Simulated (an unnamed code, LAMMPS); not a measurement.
## Glassy 75SrO-25TiO2 (mol %) (63 atoms): a reference run and its variants

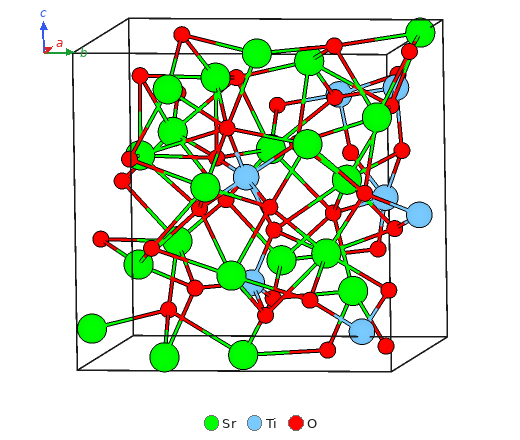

The cell (strontium green, titanium blue, oxygen red).

Density of this cell: 4.55 g/cm³. The cell holds 63 atoms: 21 Sr, 7 Ti and 35 O. Its edges and angles: a = 9.991 Å, b = 9.991 Å, c = 9.991 Å, α = 90.0°, β = 90.0°, γ = 90.0°. 63 atoms (21 Sr, 7 Ti, 35 O) placed at random at 4.92 g/cm³, melted at 4000 K for 10 ps at fixed volume with the Morse and Coulomb pair potential with partial charges (Pedone, Malavasi, Menziani, Cormack and Segre, J. Phys. Chem. B 110, 11780 (2006)). Quenched from 4000 K to 300 K at 25 K/ps and fixed volume, held 10 ps at zero pressure.

Geometry: as in the input.

Reference run: Kohn-Sham DFT, PBE, PAW (set soft_2), plane waves (unnamed code), cutoff 420 eV, Γ point, fixed occupations.

| Item | Value |
| --- | --- |
| r.m.s. force component | 0.7609 eV/Å |
| pressure | -0.4519 GPa |
| gap (highest filled to lowest empty level) | 2.803 eV |
| SCF cycles | 11 |
| time | 2 min on 4 threads of Arm Neoverse V2, shared host |

Variants, in no order:
A. k-mesh 2×2×2
B. cutoff 200 eV
C. scf.convergence.dr2_threshold = 1e-06 and scf.n_extra_bands = 8
D. support functions medium
E. functional revPBE

Q: Order the variants from the smallest to the largest r.m.s. change of the forces.

C, D, A, E, B.

```
                                                           variant  Δ force, r.m.s. (meV/Å)  share of r.m.s. force (%)
C. scf.convergence.dr2_threshold = 1e-06 and scf.n_extra_bands = 8                    0.053                      0.007
                                       D. support functions medium                    0.948                      0.125
                                                   A. k-mesh 2×2×2                     16.6                       2.18
                                              E. functional revPBE                     36.8                       4.84
                                                  B. cutoff 200 eV                      681                       89.5
```

[Logs are printed without paths, hosts, clocks, repeated set-up lines and the standing remarks that a program may print on its own settings, such as how far it seeks lower states.]

[Hosts, paths, dates, database ids (printed as entryN), source tags and the programs' standing remarks are cut or masked in the printed files.]
